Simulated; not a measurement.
# CdH2O2: reading failed and doubtful runs

Aim: try 3 inputs for CdH2O2 as typed, read how each ends, and find what has to change.

Computed with an electronic-structure code, Gaussian basis. Level: the settings change from run to run.

## 1. The geometry

An earlier PBE0-D4 in a triple-zeta def2 set relaxation fixed the geometry. Cd takes a core potential in def2 sets; no spin-orbit term is included.

SMILES `[OH][Cd][OH]`, 5 atoms, charge 0, spin multiplicity 1.

Atoms are counted from 1 here; the program's logs count them from 0.

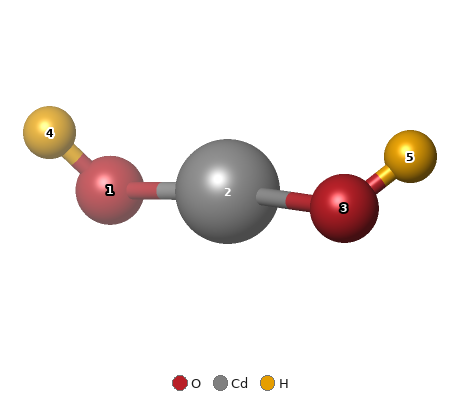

The structure; oxygen red, cadmium grey, hydrogen amber; atoms are numbered from 1 in the order of the file.

Geometry (Å):

```mol
CdH2O2
  3D, bonds by distance, orders not assigned

  5  4  0  0  0  0  0  0  0  0999 V2000
   -1.8372    0.2586   -0.6731 O   0  0
    0.0399    0.0178   -0.1724 Cd  0  0
    1.9567   -0.2053    0.1562 O   0  0
   -2.4166   -0.3649   -0.2295 H   0  0
    2.2573    0.2939    0.9189 H   0  0
  1  2  8  0
  2  3  8  0
  1  4  8  0
  3  5  8  0
M  END
```

## 2. Try 1

Input file in.yaml:

```yaml
crystal:
  periodic: [false, false, false]
  atoms:
    - {symbol: O, position_ang: [-1.837212, 0.258631, -0.673117]}
    - {symbol: Cd, position_ang: [0.039854, 0.017761, -0.172395]}
    - {symbol: O, position_ang: [1.956725, -0.205345, 0.156160]}
    - {symbol: H, position_ang: [-2.416649, -0.364946, -0.229540]}
    - {symbol: H, position_ang: [2.257282, 0.293909, 0.918892]}
basis:
  gaussian: {orbitals: def2-mTZVP, final_grid: {core_spheres: 1, valence_spheres: 1, degree: 1}}
total_charge: -1
magnetization: {spin_polarized: true, initial_magnetization: 1}
hamiltonian: {xc: {name: PBE}}
output: {forces: true}
```

Run with:

```bash
dft run in.yaml --threads 4 --pin off --events-out ev --progress --plain --max-ram 10444MiB
```

Standard output (excerpt; [...] marks lines left out):

```text
Functional definition: PBE
  name "PBE"
  cite "Perdew, Burke & Ernzerhof, Phys. Rev. Lett. 77, 3865 (1996) doi:10.1103/PhysRevLett.77.3865"
  parent pbe
[...]
761 factors; their error is unknown
[...]
a density is far from that of the atoms, so the factors are made again for it
1009 factors; integrals over basis functions are off by at most 4.8e-5 eV
[...]
mean field -8876.56964654 eV, -326.2079177553 hartree, gradient 5.3e-6 eV, S^2 1.327776; 0 other end points of the search recorded, 0 dependent functions left out
[...]
reference -8876.56975808 eV, -326.2079218545 hartree; 20, 19 occupied and 67, 68 virtual orbitals, 1009 factors
Total energy: -8876.56975808 eV, -326.2079218545 hartree
Atom 0 at    -1.837212     0.258631    -0.673117 Å, force  -135.952136     8.541854    -5.979787 eV/Å
Atom 1 at     0.039854     0.017761    -0.172395 Å, force    11.599861     5.176499   -50.184696 eV/Å
Atom 2 at     1.956725    -0.205345     0.156160 Å, force   125.278496   -13.305872    52.160543 eV/Å
Atom 3 at    -2.416649    -0.364946    -0.229540 Å, force    -7.534991     2.895758     0.686827 eV/Å
Atom 4 at     2.257282     0.293909     0.918892 Å, force     6.608770    -3.308238     3.317113 eV/Å
Dipole moment:    -0.177411    -0.079095     0.767380 e Å
```

It took 2.9 s on 4 threads of AMD EPYC 9R45, shared host.

Diagnosis: The run converged, but a converged run isn't a right one. The integration grid is far too coarse. It also asks for charge -1 and multiplicity 2, another species or state than the molecule above. Its energy carries the error of the grid. Fix: drop final_grid and take the default grid, and set charge and spin to those of the species named.

## 3. Try 2

Input file in.yaml:

```yaml
crystal:
  periodic: [false, false, false]
  atoms:
    - {symbol: O, position_ang: [-4.041867, 0.568987, -1.480856]}
    - {symbol: Cd, position_ang: [0.087680, 0.039074, -0.379270]}
    - {symbol: O, position_ang: [4.304794, -0.451759, 0.343553]}
    - {symbol: H, position_ang: [-5.316628, -0.802881, -0.504989]}
    - {symbol: H, position_ang: [4.966021, 0.646600, 2.021563]}
basis:
  gaussian: {orbitals: def2-SVP}
hamiltonian: {xc: {name: HF}}
correlation: {method: ccsd, electrons: outside_noble_gas}
accuracy: high
```

Launched as before.

Standard output (excerpt; [...] marks lines left out):

```text
Functional definition: HF
  name "HF"
  cite "Fock, Z. Phys. 61, 126 (1930) doi:10.1007/BF01340294"
  parent pbe
[...]
1203 factors; integrals over basis functions are off by at most 6.2e-9 eV
[...]
mean field -8620.59591913 eV, -316.8010567781 hartree, gradient 2.1e-8 eV, S^2 0.000000; 30 other end points of the search recorded, 0 dependent functions left out; unrestricted orbitals would lower it
[...]
determinant -8620.59591913 eV, -316.8010567781 hartree, with singles and doubles -8640.07288228 eV, -317.5168219719 hartree
determinant -8620.58862910 eV, -316.8007888746 hartree, with singles and doubles -8640.05707336 eV, -317.5162410051 hartree
determinant -8620.58020814 eV, -316.8004794099 hartree, with singles and doubles -8640.03849479 eV, -317.5155582550 hartree
determinant -8620.12832494 eV, -316.7838730085 hartree, with singles and doubles -8640.44641576 eV, -317.5305490742 hartree
[...]
determinant -8619.24318212 eV, -316.7513446101 hartree, with singles and doubles -8639.79994812 eV, -317.5067918266 hartree
determinant -8616.39434581 eV, -316.6466518068 hartree, with singles and doubles -8641.62287845 eV, -317.5737832805 hartree
unrestricted determinant -8633.81960485 eV, -317.2870182649 hartree, S^2 2.8936
6 core orbitals not correlated: weight in the atoms' cores, before any rotation towards them, 1.000 or more for the frozen orbitals, at most 0.000 for the correlated occupied ones
reference -8616.39434581 eV, -316.6466518068 hartree; 13, 13 occupied and 50, 50 virtual orbitals, 1203 factors
second order -52.80760113 eV of doubles, -0.00000000 eV of singles
cycle   1  -20.33705412 eV  change    -4.9e0 eV  update   1.7e-1
[...]
cycle 157  -32.63768921 eV  change   -2.3e-9 eV  update  1.4e-10
WARN: the results are in doubt because among natural orbitals full CI differs from the method by +4.460 eV
Total energy: -8649.03203502 eV, -317.8460647625 hartree
In doubt: among natural orbitals full CI differs from the method by +4.460 eV
```

Run time: 17 s. Hardware: 4 threads of AMD EPYC 9R45, shared host.

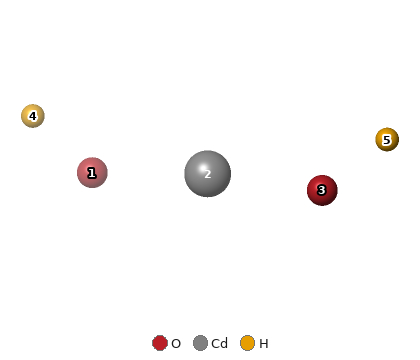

The geometry of this input.

Diagnosis: The run converged, but a converged run isn't a right one. The geometry is stretched to more than twice its size. The shortest distance is 2.11 Å (O3–H5), against 0.96 Å in the relaxed molecule. Its energy is no property of the relaxed molecule. Cure: use the relaxed coordinates.

## 4. Try 3

Input file in.yaml:

```yaml
crystal:
  periodic: [false, false, false]
  atoms:
    - {symbol: O, position_ang: [-4.041867, 0.568987, -1.480856]}
    - {symbol: Cd, position_ang: [0.087680, 0.039074, -0.379270]}
    - {symbol: O, position_ang: [4.304794, -0.451759, 0.343553]}
    - {symbol: H, position_ang: [-5.316628, -0.802881, -0.504989]}
    - {symbol: H, position_ang: [4.966021, 0.646600, 2.021563]}
basis:
  gaussian: {orbitals: def2-TZVPP}
hamiltonian: {xc: {name: B3LYP}, dispersion: d3bjatm}
output: {forces: true}
```

The command is unchanged.

Standard output (excerpt; [...] marks lines left out):

```text
Functional definition: B3LYP
  name "B3LYP"
  cite "Stephens, Devlin, Chabalowski & Frisch, J. Phys. Chem. 98, 11623 (1994) doi:10.1021/j100096a001"
  cite "Becke, Phys. Rev. A 38, 3098 (1988) doi:10.1103/PhysRevA.38.3098"
  cite "Lee, Yang & Parr, Phys. Rev. B 37, 785 (1988) doi:10.1103/PhysRevB.37.785"
  cite "Vosko, Wilk & Nusair, Can. J. Phys. 58, 1200 (1980) doi:10.1139/p80-159"
[...]
822 factors; their error is unknown
[...]
mean field -8678.12462527 eV, -318.9151977347 hartree, gradient 3.7e-6 eV, S^2 0.000000; 8 other end points of the search recorded, 0 dependent functions left out
[...]
reference -8678.12494329 eV, -318.9152094214 hartree; 19, 19 occupied and 127, 127 virtual orbitals, 822 factors
Total energy: -8678.17387364 eV, -318.9170075789 hartree
Atom 0 at    -4.041867     0.568987    -1.480856 Å, force    -1.604703    -2.085224     1.536611 eV/Å
Atom 1 at     0.087680     0.039074    -0.379270 Å, force     0.003478     0.001554    -0.015043 eV/Å
Atom 2 at     4.304794    -0.451759     0.343553 Å, force     0.682429     1.674087     2.452800 eV/Å
Atom 3 at    -5.316628    -0.802881    -0.504989 Å, force     1.934336     2.051984    -1.455827 eV/Å
Atom 4 at     4.966021     0.646600     2.021563 Å, force    -1.015540    -1.642402    -2.518540 eV/Å
Dipole moment:    -0.096770    -0.043148     0.418589 e Å
```

Run time: 2.9 s. Hardware: 4 threads of AMD EPYC 9R45, shared host.

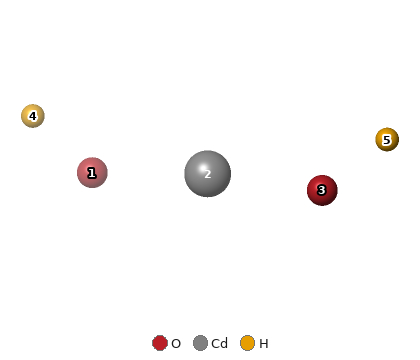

The geometry of this input.

Diagnosis: It ended without an error, which proves nothing about the input. The geometry is stretched to more than twice its size. The shortest distance is 2.11 Å (O3–H5), against 0.96 Å in the relaxed molecule. Its energy is no property of the relaxed molecule. Cure: use the relaxed coordinates.

## 5. How the tries ended

```tsv
try	level	ended	cause	time
1	PBE/def2-mTZVP	converged	the integration grid is far too coarse	2.9 s
2	CCSD/def2-SVP	converged	the geometry is stretched to more than twice its size	17 s
3	B3LYP/def2-TZVPP	converged	the geometry is stretched to more than twice its size	2.9 s
```

3 converged. The dangerous case is the input that converges on a wrong geometry, charge, spin, basis or grid: often only a look at the input shows it.
